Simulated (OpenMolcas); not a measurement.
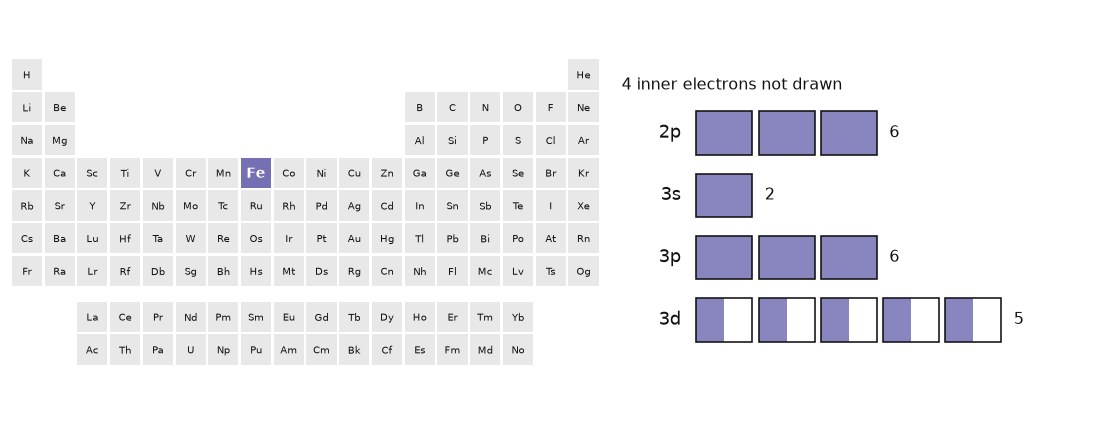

Left, the place of iron in the periodic table; right, the outer shells of the leading configuration of the lowest level: a box for each of the 2l + 1 orbitals, shaded by the share of the shell that is filled, with the electron count at the right.

## Fe³⁺: multiconfigurational calculation (part 1 of 2)

Fe³⁺, among 5 point charges of −2.6 e at 1.96 Å, square pyramid (C4v), axial distortion 0.94, whose field is part of the energies. Computed at this level: state-averaged CASSCF, active space 5 electrons in the shell 3d, basis ANO-RCC-VDZP, DKH2 scalar Hamiltonian, spin-orbit coupling by RASSI with atomic mean-field integrals (OpenMolcas).

## Log (extracts)
```
--- SEWARD ---
Basis set label: FE.ANO-RCC...5S4P2D1F.

      Electronic valence basis set:
      ------------------
      Associated Effective Charge  26.000000 au
      Associated Actual Charge     26.000000 au
      Nuclear Model: Point charge

      Shell  nPrim  nBasis  Cartesian Spherical Contaminant
         s      21       5        X
         p      15       4        X
         d      10       2                 X
         f       6       1                 X
                  Relativistic Douglas-Kroll-Hess integrals:
                    - DKH order of Hamiltonian: 2
                    - DKH order of Properties : 0
                  Atomic mean-field integrals
--- RASSCF ---
Wave function specifications:
      -----------------------------

      Number of closed shell electrons          18
      Number of electrons in active shells       5
      Max number of holes in RAS1 space          0
      Max nr of electrons in RAS3 space          0
      Number of inactive orbitals                9
      Number of active orbitals                  5
      Number of secondary orbitals              20
      Spin quantum number                      2.5
      State symmetry                             1
Orbital specifications:
      -----------------------

      Symmetry species                           1
                                                 a
      Frozen orbitals                            0
      Inactive orbitals                          9
      Active orbitals                            5
      RAS1 orbitals                              0
      RAS2 orbitals                              5
      RAS3 orbitals                              0
      Secondary orbitals                        20
      Deleted orbitals                           0
      Number of basis functions                 34
      Number of CSFs                             1
      Number of root(s) required                 1
      Iter CI   SX   CI       RASSCF       Energy    max ROT     max BLB   max BLB  Level Ln srch  Step   QN
          iter iter root      energy       change     param      element    value   shift minimum  type update
 Nr of preliminary CI iterations:   1
      Total energies have been shifted. Add                -1000.00 au
        1   1    9    1  -279.86894584    0.00E+00   1.78E-01*  14  27 1  4.15E-01*  0.33   0.00    SX    NO
        2   1    9    1  -280.16151141   -2.93E-01*  6.96E-02    9  22 1  2.25E-01*  0.64   0.00    SX    NO
        3   1    9    1  -280.18592190   -2.44E-02* -2.75E-02   14  27 1  3.33E-02*  0.54   0.00    SX    NO
        4   1    8    1  -280.18939857   -3.48E-03*  2.15E-02   12  19 1  1.41E-02*  0.56   0.00    SX    NO
        5   1    8    1  -280.19043899   -1.04E-03*  3.37E-02   12  19 1  8.49E-03*  0.55   1.94    QN   YES
        6   1    8    1  -280.19127860   -8.40E-04*  1.24E-02    9  22 1 -8.11E-03*  0.54   1.37    QN   YES
        7   1    7    1  -280.19140074   -1.22E-04*  4.41E-03    9  22 1 -2.91E-03*  0.54   1.35    QN   YES
        8   1    7    1  -280.19141910   -1.84E-05*  2.32E-03   12  16 1 -7.37E-04*  0.54   1.29    QN   YES
        9   1    7    1  -280.19142173   -2.64E-06*  1.01E-03   12  16 1 -3.11E-04*  0.54   1.32    QN   YES
       10   1    6    1  -280.19142216   -4.30E-07*  2.55E-04    9  22 1  1.23E-04*  0.54   1.26    QN   YES
       11   1    6    1  -280.19142221   -4.82E-08*  2.79E-05    9  12 1  4.15E-05   0.54   1.20    QN   YES
       12   1    4    1  -280.19142222   -3.29E-09   7.25E-06    9  12 1  8.99E-06   0.54   1.15    QN   YES
      Convergence after 12 iterations
       13   1    4    1  -280.19142222   -1.36E-10   7.25E-06    9  22 1 -1.83E-06   0.54   1.15    QN   YES
      Natural orbitals and occupation numbers for root  1
      sym 1:   1.000000   1.000000   1.000000   1.000000   1.000000
::    RASSCF root number  1 Total energy:  -1280.19142222
--- RASSCF ---
Wave function specifications:
      -----------------------------

      Number of closed shell electrons          18
      Number of electrons in active shells       5
      Max number of holes in RAS1 space          0
      Max nr of electrons in RAS3 space          0
      Number of inactive orbitals                9
      Number of active orbitals                  5
      Number of secondary orbitals              20
      Spin quantum number                      1.5
      State symmetry                             1
Orbital specifications:
      -----------------------

      Symmetry species                           1
                                                 a
      Frozen orbitals                            0
      Inactive orbitals                          9
      Active orbitals                            5
      RAS1 orbitals                              0
      RAS2 orbitals                              5
      RAS3 orbitals                              0
      Secondary orbitals                        20
      Deleted orbitals                           0
      Number of basis functions                 34
      Number of CSFs                            24
      Number of root(s) required                24
      Iter CI   SX   CI       RASSCF       Energy    max ROT     max BLB   max BLB  Level Ln srch  Step   QN
          iter iter root      energy       change     param      element    value   shift minimum  type update
 Nr of preliminary CI iterations:   1
      Total energies have been shifted. Add                -1000.00 au
        1   1    9    0  -279.98003182    0.00E+00   1.65E-02   10  23 1 -2.51E-02*  0.53   0.00    SX    NO
        2   1    8    0  -279.98179589   -1.76E-03*  6.77E-03    7  22 1 -2.32E-02*  0.49   0.00    SX    NO
        3   1    7    0  -279.98205233   -2.56E-04*  6.59E-03   12  25 1 -3.02E-03*  0.50   0.00    SX    NO
        4   1    7    0  -279.98212394   -7.16E-05*  4.01E-03    7  22 1 -3.57E-03*  0.49   0.00    SX    NO
        5   1    7    0  -279.98215533   -3.14E-05*  5.54E-03   12  19 1  1.17E-03*  0.49   2.41    LS   YES
        6   1    8    0  -279.98217153   -1.62E-05*  5.35E-03    9  21 1  4.03E-03*  0.49   1.02    QN   YES
        7   1    7    0  -279.98218975   -1.82E-05*  8.15E-04    7  22 1  9.12E-04*  0.49   1.15    QN   YES
        8   1    6    0  -279.98219049   -7.40E-07* -8.08E-05    7  22 1  1.17E-04*  0.49   1.18    QN   YES
        9   1    6    0  -279.98219054   -4.91E-08*  6.10E-05   12  16 1  2.10E-05   0.49   1.16    QN   YES
       10   1    5    0  -279.98219054   -2.98E-09   3.26E-05    8  20 1 -1.13E-05   0.49   1.29    QN   YES
      Convergence after 10 iterations
       11   1    5    0  -279.98219054   -5.30E-10   3.26E-05   12  15 1 -3.06E-06   0.49   1.29    QN   YES
      Natural orbitals and occupation numbers for root  1
      sym 1:   1.000000   1.000000   1.662272   1.000000   0.337728
      Natural orbitals and occupation numbers for root  2
      sym 1:   1.025788   1.029793   0.950057   1.591997   0.402365
      Natural orbitals and occupation numbers for root  3
      sym 1:   0.950057   1.591997   1.025788   1.029793   0.402365
::    RASSCF root number  1 Total energy:  -1280.04251218
::    RASSCF root number  2 Total energy:  -1280.03838333
::    RASSCF root number  3 Total energy:  -1280.03838333
::    RASSCF root number  4 Total energy:  -1280.03722533
::    RASSCF root number  5 Total energy:  -1280.03455910
::    RASSCF root number  6 Total energy:  -1280.03361253
::    RASSCF root number  7 Total energy:  -1280.03003067
::    RASSCF root number  8 Total energy:  -1280.03003067
::    RASSCF root number  9 Total energy:  -1280.02455521
::    RASSCF root number 10 Total energy:  -1280.01900651
::    RASSCF root number 11 Total energy:  -1280.01900651
::    RASSCF root number 12 Total energy:  -1280.00033778
::    RASSCF root number 13 Total energy:  -1279.99716017
::    RASSCF root number 14 Total energy:  -1279.98975158
::    RASSCF root number 15 Total energy:  -1279.98901756
::    RASSCF root number 16 Total energy:  -1279.97292529
::    RASSCF root number 17 Total energy:  -1279.97292529
::    RASSCF root number 18 Total energy:  -1279.91008187
::    RASSCF root number 19 Total energy:  -1279.90869443
::    RASSCF root number 20 Total energy:  -1279.90869443
::    RASSCF root number 21 Total energy:  -1279.90631499
::    RASSCF root number 22 Total energy:  -1279.89239897
::    RASSCF root number 23 Total energy:  -1279.89239897
::    RASSCF root number 24 Total energy:  -1279.88456623
--- RASSCF ---
Wave function specifications:
      -----------------------------

      Number of closed shell electrons          18
      Number of electrons in active shells       5
      Max number of holes in RAS1 space          0
      Max nr of electrons in RAS3 space          0
      Number of inactive orbitals                9
      Number of active orbitals                  5
      Number of secondary orbitals              20
      Spin quantum number                      0.5
      State symmetry                             1
Orbital specifications:
      -----------------------

      Symmetry species                           1
                                                 a
      Frozen orbitals                            0
      Inactive orbitals                          9
      Active orbitals                            5
      RAS1 orbitals                              0
      RAS2 orbitals                              5
      RAS3 orbitals                              0
      Secondary orbitals                        20
      Deleted orbitals                           0
      Number of basis functions                 34
      Number of CSFs                            75
      Number of root(s) required                75
      Iter CI   SX   CI       RASSCF       Energy    max ROT     max BLB   max BLB  Level Ln srch  Step   QN
          iter iter root      energy       change     param      element    value   shift minimum  type update
 Nr of preliminary CI iterations:   1
      Total energies have been shifted. Add                -1000.00 au
        1   1   10    0  -279.85791686    0.00E+00   1.17E-02   14  27 1 -1.51E-02*  0.48   0.00    SX    NO
        2   1    8    0  -279.85852928   -6.12E-04*  3.57E-03    7  22 1 -1.45E-02*  0.46   0.00    SX    NO
        3   1    8    0  -279.85861433   -8.50E-05*  4.10E-03    9  21 1  1.60E-03*  0.47   0.00    SX    NO
        4   1    8    0  -279.85863368   -1.94E-05*  2.02E-03    7  22 1 -2.31E-03*  0.46   0.00    SX    NO
        5   1    7    0  -279.85864019   -6.51E-06*  3.35E-03   12  16 1 -6.16E-04*  0.47   1.37    QN   YES
        6   1    7    0  -279.85864444   -4.25E-06*  1.63E-03    8  20 1  5.50E-04*  0.46   1.49    LS   YES
        7   1    7    0  -279.85864496   -5.16E-07*  1.19E-04    7  22 1  6.96E-04*  0.46   1.00    QN   YES
        8   1    6    0  -279.85864517   -2.15E-07*  5.27E-05    7  22 1  1.24E-04*  0.46   1.24    QN   YES
        9   1    6    0  -279.85864519   -1.49E-08*  1.75E-05   13  26 1  1.29E-05   0.46   1.13    QN   YES
       10   1    5    0  -279.85864519   -9.26E-10  -1.05E-05    8  20 1 -1.00E-05   0.46   1.41    QN   YES
      Convergence after 10 iterations
       11   1    5    0  -279.85864519   -1.95E-10  -1.05E-05    9  21 1 -2.34E-06   0.46   1.41    QN   YES
      Natural orbitals and occupation numbers for root  1
      sym 1:   1.161030   1.000000   1.427881   0.411089   1.000000
      Natural orbitals and occupation numbers for root  2
      sym 1:   0.441661   1.478625   0.861416   1.072987   1.145311
      Natural orbitals and occupation numbers for root  3
      sym 1:   0.441661   1.478624   1.145311   1.072987   0.861417
::    RASSCF root number  1 Total energy:  -1279.97088759
::    RASSCF root number  2 Total energy:  -1279.96850395
::    RASSCF root number  3 Total energy:  -1279.96850395
::    RASSCF root number  4 Total energy:  -1279.96659824
::    RASSCF root number  5 Total energy:  -1279.96420836
::    RASSCF root number  6 Total energy:  -1279.96151822
::    RASSCF root number  7 Total energy:  -1279.96127885
::    RASSCF root number  8 Total energy:  -1279.96087370
::    RASSCF root number  9 Total energy:  -1279.96087369
::    RASSCF root number 10 Total energy:  -1279.96006750
::    RASSCF root number 11 Total energy:  -1279.95908143
::    RASSCF root number 12 Total energy:  -1279.95908143
::    RASSCF root number 13 Total energy:  -1279.95801196
::    RASSCF root number 14 Total energy:  -1279.94269979
::    RASSCF root number 15 Total energy:  -1279.94269979
::    RASSCF root number 16 Total energy:  -1279.94225278
::    RASSCF root number 17 Total energy:  -1279.94091254
::    RASSCF root number 18 Total energy:  -1279.93658488
::    RASSCF root number 19 Total energy:  -1279.93452376
::    RASSCF root number 20 Total energy:  -1279.93418301
::    RASSCF root number 21 Total energy:  -1279.93418300
::    RASSCF root number 22 Total energy:  -1279.92910000
::    RASSCF root number 23 Total energy:  -1279.92910000
::    RASSCF root number 24 Total energy:  -1279.92699951
::    RASSCF root number 25 Total energy:  -1279.92226740
::    RASSCF root number 26 Total energy:  -1279.92172533
::    RASSCF root number 27 Total energy:  -1279.92123872
::    RASSCF root number 28 Total energy:  -1279.92075579
::    RASSCF root number 29 Total energy:  -1279.92075578
::    RASSCF root number 30 Total energy:  -1279.91659338
```

(Continued in part 2.) Outcome of the run: converged.

Cost: the OpenMolcas run behind this took 24 s of wall time on one thread of Arm Neoverse V2. The command was `OMP_NUM_THREADS=1 MOLCAS_MEM=1689 MOLCAS_PROJECT=a pymolcas a.inp > a.log`. The host was shared, so the time is rough.
